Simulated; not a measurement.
# How the lattice of NaH takes up heat

NaH (space group Fm3̄m, No. 225); a = 4.791 Å. The phonons behind the curve were computed with PBEsol by linear response on a 4 × 4 × 4 mesh of wavevectors, at the computed lattice constants.

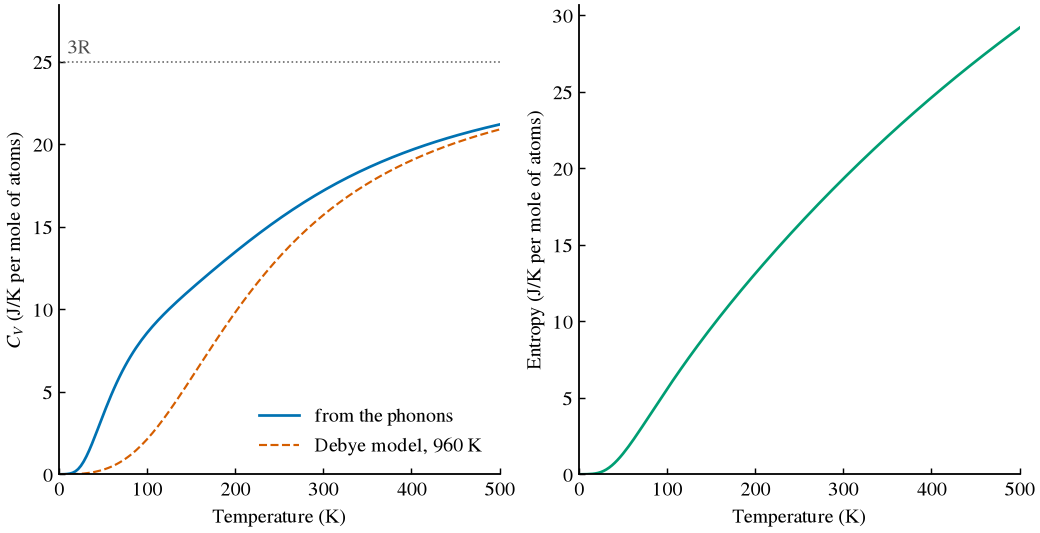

At 300 K the heat capacity is 17.2 J/K per mole of atoms, 69 % of the classical 3R = 24.9. It passes half of the classical value at 177 K. The highest phonon frequency is 891 cm⁻¹, which corresponds to 1283 K: far below that temperature the stiffest modes are hardly excited. The dashed line is a Debye model with 960 K, taken from the second moment of the spectrum. It departs most near 103 K, where it is 6.5 J/K lower than the sum over the computed modes. The vibrational entropy at 300 K is 19.2 J/K per mole of atoms. The calculation is harmonic and at constant volume, so a measured heat capacity at constant pressure lies somewhat higher at high temperature.

Run time: 45 s on 2 threads of Arm Neoverse V1, shared host (DFPT phonons, PBEsol, NaH, 2 atoms, k-mesh 8×8×8, cutoff 420 eV, q-mesh 4×4×4).
